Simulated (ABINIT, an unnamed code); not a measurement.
**NbC (Niobocarbide): phonons by linear response**

Aim: the phonon dispersion of NbC (Niobocarbide), checked by a second program.

Calculated with ABINIT 10.8.3; DFT PBE, scalar-relativistic, plane waves, PseudoDojo norm-conserving pseudopotentials.

### Step 1. The starting structure

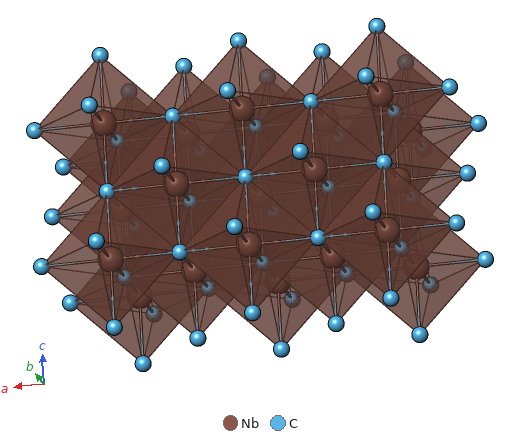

The starting structure, seen from a free direction (niobium brown, carbon blue). 2×1×1 cells are drawn. This picture shows the conventional cell, with its axes. Some periodic images of atoms are drawn too.

Coordinates:

```cif
data_structure
_symmetry_space_group_name_H-M 'P 1'
_symmetry_Int_Tables_number 1
_cell_length_a 3.1601
_cell_length_b 3.1601
_cell_length_c 3.1601
_cell_angle_alpha 60.000
_cell_angle_beta 60.000
_cell_angle_gamma 60.000
_cell_volume 22.32
loop_
_atom_site_label
_atom_site_type_symbol
_atom_site_fract_x
_atom_site_fract_y
_atom_site_fract_z
_atom_site_occupancy
Nb1 Nb 0.00000 0.00000 0.00000 1
C2 C 0.50000 0.50000 0.50000 1
```

### Step 2. A first look

A first run with smearing and empty bands tells whether the crystal has a gap, which decides between fixed occupations and smearing later on.

File probe.abi:

```
# ground state
tolvrs 1.0d-08
prtden 1
prtwf 1

# basis, mesh and filling
ecut 37.0
ngkpt 8 8 8
nshiftk 1
shiftk 0.0 0.0 0.0
istwfk *1
occopt 7
tsmear 0.005
nband 15
nstep 100
diemac 9.0
prtebands 0
prtgsr 0

# cell and atoms
acell 5.971781949 5.971781949 5.971781949
rprim 
    0.0 0.7071067812 0.7071067812
    0.7071067812 0.0 0.7071067812
    0.7071067812 0.7071067812 0.0
ntypat 2
znucl 41 6
natom 2
typat 1 2
xred 
    0.0 0.0 0.0
    0.5 0.5 0.5
pp_dirpath "./pseudo"
pseudos "Nb.upf, C.upf"
```

On the command line:

```sh
$ OMP_NUM_THREADS=1 mpirun -n 4 abinit probe.abi > probe.log
```

Numbers of over 12 decimals in the logs are rounded to 6 here.

probe.abo, the main output file:

```text
[banners, grids, parts of the stress and lines that vanish by symmetry left out]
- input  file    -> probe.abi
- output file    -> probe.abo
- root for input  files -> probei
[...]
Symmetries : space group Fm -3 m (#225); Bravais cF (face-center cubic)
[...]
mpw =        1639          nfft =       46656          nkpt =          29
[...]
== DATASET  1 ==================================================================
[...]
cutoff_energies: {ecut:  37.0, pawecutdg:  -1.0, }
[...]
ETOT  1  -68.004197940203    -6.800E+01 1.015E-01 1.821E+03
 ETOT  2  -67.583485816433     4.207E-01 2.238E-02 4.180E+03
 ETOT  3  -68.347923754607    -7.644E-01 1.213E-02 7.834E+00
 ETOT  4  -68.348899668143    -9.759E-04 6.738E-03 3.688E+00
 ETOT  5  -68.348342736588     5.569E-04 1.845E-03 5.332E+00
[...]
ETOT  9  -68.349431117365    -7.081E-09 1.901E-05 9.241E-08
 ETOT 10  -68.349431117375    -9.649E-12 9.195E-06 8.647E-10
 At SCF step   10       vres2   =  8.65E-10 < tolvrs=  1.00E-08 =>converged.
[...]
sigma(1 1)= -9.63401909E-05  sigma(3 2)=  0.00000000E+00
  sigma(2 2)= -9.63401909E-05  sigma(3 1)=  0.00000000E+00
  sigma(3 3)= -9.63401909E-05  sigma(2 1)=  0.00000000E+00
[...]
convergence: {deltae: -9.649E-12, res2:  8.647E-10, residm:  9.195E-06, diffor: null, }
etotal    :  -6.83494311E+01
[...]
sigma(1 1)= -9.63401909E-05  sigma(3 2)=  0.00000000E+00
  sigma(2 2)= -9.63401909E-05  sigma(3 1)=  0.00000000E+00
  sigma(3 3)= -9.63401909E-05  sigma(2 1)=  0.00000000E+00
[...]
- sigma(1 1)= -2.83442627E+00  sigma(3 2)=  0.00000000E+00
- sigma(2 2)= -2.83442627E+00  sigma(3 1)=  0.00000000E+00
- sigma(3 3)= -2.83442627E+00  sigma(2 1)=  0.00000000E+00
[...]
fcart     -0.0000000000E+00 -0.0000000000E+00 -0.0000000000E+00
           strten     -9.6340190885E-05 -9.6340190885E-05 -9.6340190885E-05
================================================================================

[key lines of the parts left out:]
pressure_GPa:   2.8344E+00
```

Elapsed: 6.3 s, on 4 MPI ranks of Intel Xeon 6975P-C (Granite Rapids), shared host; 24 s of CPU time.

Numbers from this step:

```
volume per atom   : 11.16 Å³
pressure          : 2.834 GPa
gap on the k-mesh : 0 eV
```

No gap opens on this mesh, so smearing is kept; the printed pressure holds the stress of the finite basis too.

### Step 3. Relaxation

The harmonic expansion needs vanishing forces, and a free crystal bears no stress, so cell and atoms are brought to rest. Stress is more sensitive to the basis than forces are: the last 3 Ha under the cutoff are smoothed with ecutsm, and the cutoff is raised above that of the later runs.

File relax.abi:

```
# relaxation
ionmov 2
optcell 2
dilatmx 1.08
ntime 40
tolmxf 1.0d-05
tolvrs 1.0d-14
prtwf 0
prtden 0
chksymtnons 0

# basis, mesh and filling
ecut 46.0
ecutsm 3.0
ngkpt 10 10 10
nshiftk 1
shiftk 0.0 0.0 0.0
istwfk *1
occopt 7
tsmear 0.01
nband 15
nstep 100
diemac 1000000.0
prtebands 0
prtgsr 0

# cell and atoms
acell 5.971781949 5.971781949 5.971781949
rprim 
    0.0 0.7071067812 0.7071067812
    0.7071067812 0.0 0.7071067812
    0.7071067812 0.7071067812 0.0
ntypat 2
znucl 41 6
natom 2
typat 1 2
xred 
    0.0 0.0 0.0
    0.5 0.5 0.5
pp_dirpath "./pseudo"
pseudos "Nb.upf, C.upf"
```

On the command line:

```sh
$ OMP_NUM_THREADS=1 mpirun -n 4 abinit relax.abi > relax.log
```

relax.abo, the main output file:

```text
[banners, grids, parts of the stress and lines that vanish by symmetry left out]
- input  file    -> relax.abi
- output file    -> relax.abo
- root for input  files -> relaxi
[...]
Symmetries : space group Fm -3 m (#225); Bravais cF (face-center cubic)
[...]
mpw =        2842          nfft =       64000          nkpt =          47
[...]
== DATASET  1 ==================================================================
[...]
cutoff_energies: {ecut:  46.0, pawecutdg:  -1.0, }
[...]
ETOT  1  -68.005445647530    -6.801E+01 1.232E-01 2.490E+03
 ETOT  2  -67.701433663135     3.040E-01 5.559E-02 4.818E+03
 ETOT  3  -68.349026870013    -6.476E-01 1.333E-02 1.130E+01
 ETOT  4  -68.350004450089    -9.776E-04 5.149E-03 5.108E+00
 ETOT  5  -68.349494962976     5.095E-04 1.598E-03 6.920E+00
[...]
At SCF step   12       vres2   =  9.40E-16 < tolvrs=  1.00E-14 =>converged.
[...]
sigma(1 1)= -1.20173095E-04  sigma(3 2)=  0.00000000E+00
  sigma(2 2)= -1.20173095E-04  sigma(3 1)=  0.00000000E+00
  sigma(3 3)= -1.20173095E-04  sigma(2 1)=  0.00000000E+00
[...]
convergence: {deltae: -3.695E-13, res2:  9.404E-16, residm:  1.211E-05, diffor: null, }
etotal    :  -6.83505335E+01
[...]
ETOT  1  -68.350026663556    -6.835E+01 1.840E-05 5.391E+00
[...]
At SCF step    9       vres2   =  1.32E-16 < tolvrs=  1.00E-14 =>converged.
[...]
sigma(1 1)= -7.30792761E-06  sigma(3 2)=  0.00000000E+00
  sigma(2 2)= -7.30792761E-06  sigma(3 1)=  0.00000000E+00
  sigma(3 3)= -7.30792761E-06  sigma(2 1)=  0.00000000E+00
[...]
convergence: {deltae: -5.969E-13, res2:  1.319E-16, residm:  7.932E-06, diffor: null, }
etotal    :  -6.83506368E+01
[...]
ETOT  1  -68.350634533661    -6.835E+01 9.179E-06 2.346E-02
[...]
At SCF step    8       vres2   =  2.26E-16 < tolvrs=  1.00E-14 =>converged.
[...]
sigma(1 1)= -1.07385973E-07  sigma(3 2)=  0.00000000E+00
  sigma(2 2)= -1.07385973E-07  sigma(3 1)=  0.00000000E+00
  sigma(3 3)= -1.07385973E-07  sigma(2 1)=  0.00000000E+00
[...]
convergence: {deltae:  9.805E-13, res2:  2.261E-16, residm:  1.908E-05, diffor: null, }
etotal    :  -6.83506372E+01
[...]
ETOT  1  -68.350637210121    -6.835E+01 2.237E-05 5.231E-06
[...]
ETOT  6  -68.350637210718     1.194E-12 2.919E-05 3.805E-14
 ETOT  7  -68.350637210717     9.095E-13 9.400E-05 4.294E-17
 At SCF step    7       vres2   =  4.29E-17 < tolvrs=  1.00E-14 =>converged.
[...]
sigma(1 1)= -9.78619338E-11  sigma(3 2)=  0.00000000E+00
  sigma(2 2)= -9.78619581E-11  sigma(3 1)=  0.00000000E+00
  sigma(3 3)= -9.78619581E-11  sigma(2 1)=  0.00000000E+00
[...]
convergence: {deltae:  9.095E-13, res2:  4.294E-17, residm:  9.400E-05, diffor: null, }
etotal    :  -6.83506372E+01
[...]
At Broyd/MD step   4, gradients are converged :
[...]
sigma(1 1)= -9.78619338E-11  sigma(3 2)=  0.00000000E+00
  sigma(2 2)= -9.78619581E-11  sigma(3 1)=  0.00000000E+00
  sigma(3 3)= -9.78619581E-11  sigma(2 1)=  0.00000000E+00
[...]
- sigma(1 1)= -2.87919750E-06  sigma(3 2)=  0.00000000E+00
- sigma(2 2)= -2.87919821E-06  sigma(3 1)=  0.00000000E+00
- sigma(3 3)= -2.87919821E-06  sigma(2 1)=  0.00000000E+00
[...]
fcart     -0.0000000000E+00 -0.0000000000E+00 -0.0000000000E+00
           strten     -9.7861933834E-11 -9.7861958120E-11 -9.7861958120E-11
================================================================================

[key lines of the parts left out:]
pressure_GPa:   2.8792E-06
Total energy (etotal) [Ha]= -6.83506372107169E+01
```

It took 40 s on 4 MPI ranks.

Step by step:

| step | energy less that of the first step (eV) | largest force (eV/Å) | volume (Å³) |
| --- | --- | --- | --- |
| 1 | 0.0000 | 0.0000 | 22.32 |
| 2 | -0.0028 | 0.0000 | 22.56 |
| 3 | -0.0028 | 0.0000 | 22.57 |
| 4 | -0.0028 | 0.0000 | 22.57 |

| conventional cell, symmetrised | before | after | change |
| --- | --- | --- | --- |
| a (Å) | 4.469 | 4.486 | +0.4 % |
| b (Å) | 4.469 | 4.486 | +0.4 % |
| c (Å) | 4.469 | 4.486 | +0.4 % |
| volume (Å³/atom) | 11.16 | 11.29 | +1.2 % |

The relaxed structure:

```
Nb C
1.0
     0.00000    2.24314    2.24314
     2.24314    0.00000    2.24314
     2.24314    2.24314    0.00000
Nb C
1 1
Direct
  0.00000 0.00000 0.00000
  0.50000 0.50000 0.50000
```

Numbers from this step:

| Quantity | Value |
| --- | --- |
| volume per atom | 11.29 Å³ |
| pressure | 2.88e-6 GPa |

The volume changes by +1.2 % in this run and stands +1.2 % from the first cell.

### Step 4. Ground state

First-order wavefunctions inherit every error of the ground state, hence the very tight tolvrs. Smearing stays on, as the first look found no gap above 0.3 eV.

File gs.abi:

```
# ground state
tolvrs 1.0d-16
prtden 1
prtwf 1

# basis, mesh and filling
ecut 37.0
ngkpt 10 10 10
nshiftk 1
shiftk 0.0 0.0 0.0
istwfk *1
occopt 7
tsmear 0.01
nband 15
nstep 100
diemac 1000000.0
prtebands 0
prtgsr 0

# cell and atoms
acell 5.994742555 5.994742555 5.994742555
rprim 
    0.0 0.7071067812 0.7071067812
    0.7071067812 0.0 0.7071067812
    0.7071067812 0.7071067812 0.0
ntypat 2
znucl 41 6
natom 2
typat 1 2
xred 
    0.0 0.0 0.0
    0.5 0.5 0.5
pp_dirpath "./pseudo"
pseudos "Nb.upf, C.upf"
```

On the command line:

```sh
$ OMP_NUM_THREADS=1 mpirun -n 4 abinit gs.abi > gs.log
```

gs.abo, the main output file:

```text
[banners, grids, parts of the stress and lines that vanish by symmetry left out]
- input  file    -> gs.abi
- output file    -> gs.abo
- root for input  files -> gsi
[...]
Symmetries : space group Fm -3 m (#225); Bravais cF (face-center cubic)
[...]
mpw =        1660          nfft =       46656          nkpt =          47
[...]
== DATASET  1 ==================================================================
[...]
cutoff_energies: {ecut:  37.0, pawecutdg:  -1.0, }
[...]
ETOT  1  -68.002089831053    -6.800E+01 1.240E-01 1.831E+03
 ETOT  2  -67.679389274179     3.227E-01 8.397E-02 3.610E+03
 ETOT  3  -68.348772594245    -6.694E-01 1.179E-02 8.211E+00
 ETOT  4  -68.349805499656    -1.033E-03 2.748E-02 3.658E+00
 ETOT  5  -68.349257897304     5.476E-04 8.207E-04 5.170E+00
[...]
ETOT 12  -68.350330840383     1.663E-12 4.213E-05 8.739E-16
 ETOT 13  -68.350330840384    -1.435E-12 1.107E-04 1.885E-17
 At SCF step   13       vres2   =  1.88E-17 < tolvrs=  1.00E-16 =>converged.
[...]
sigma(1 1)=  2.53361349E-05  sigma(3 2)=  0.00000000E+00
  sigma(2 2)=  2.53361349E-05  sigma(3 1)=  0.00000000E+00
  sigma(3 3)=  2.53361349E-05  sigma(2 1)=  0.00000000E+00
[...]
convergence: {deltae: -1.435E-12, res2:  1.885E-17, residm:  1.107E-04, diffor: null, }
etotal    :  -6.83503308E+01
[...]
sigma(1 1)=  2.53361349E-05  sigma(3 2)=  0.00000000E+00
  sigma(2 2)=  2.53361349E-05  sigma(3 1)=  0.00000000E+00
  sigma(3 3)=  2.53361349E-05  sigma(2 1)=  0.00000000E+00
[...]
- sigma(1 1)=  7.45414823E-01  sigma(3 2)=  0.00000000E+00
- sigma(2 2)=  7.45414823E-01  sigma(3 1)=  0.00000000E+00
- sigma(3 3)=  7.45414823E-01  sigma(2 1)=  0.00000000E+00
[...]
fcart     -0.0000000000E+00 -0.0000000000E+00 -0.0000000000E+00
           strten      2.5336134879E-05  2.5336134879E-05  2.5336134879E-05
================================================================================

[key lines of the parts left out:]
pressure_GPa:  -7.4541E-01
```

Run time: 10 s. Hardware: 4 MPI ranks.

Numbers from this step:

```
pressure : -0.7454 GPa
```

The cell stands at -0.75 GPa: the relaxation ran with a smoothed and higher cutoff, and the difference is a stress of the finite basis.

(Continued in part 2 of 4.)

[Host names and launcher messages were left out of these logs when they were recorded.]

[Logs are printed without paths, hosts, clocks, repeated set-up lines and the standing remarks that a program may print on its own settings, such as how far it seeks lower states.]

[Hosts, paths, dates, database ids (printed as entryN), source tags and the programs' standing remarks are cut or masked in the printed files.]
